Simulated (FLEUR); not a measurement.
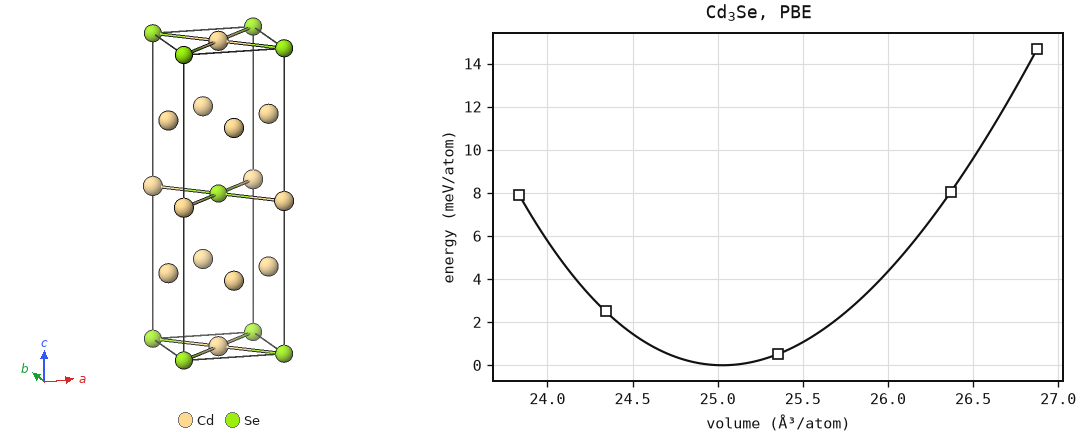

The plot gives the computed energy against volume for Cd₃Se, space group I4/mmm (No. 139). The conventional cell is drawn beside the plot.

Cell as given: a = 6.737 Å, b = 6.737 Å, c = 6.737 Å, α = 144.73°, β = 144.73°, γ = 50.74°; 4 atoms.

Computed with FLEUR MaX-R8.1 (later development tree): all-electron LAPW DFT, no spin polarisation; energies at scaled volumes of the given cell, shape and fractions fixed, counted from the fit's minimum, third-order Birch-Murnaghan fit. Level: PBE.

- k mesh: 9×9×9
- occupations: Fermi–Dirac
- smearing width: 0.05 eV
- potentials: all electron
- program settings: basis FLAPW, kmax 4.36 1/bohr

How stiff is the solid, and where is its volume at rest?

A third-order Birch–Murnaghan fit gives V0 = 25.03 Å³/atom, B0 = 40.1 GPa and B′ = 5.4.

Note: shape and atomic fractions are frozen while scaling, which makes layered, chain and framework solids too stiff.
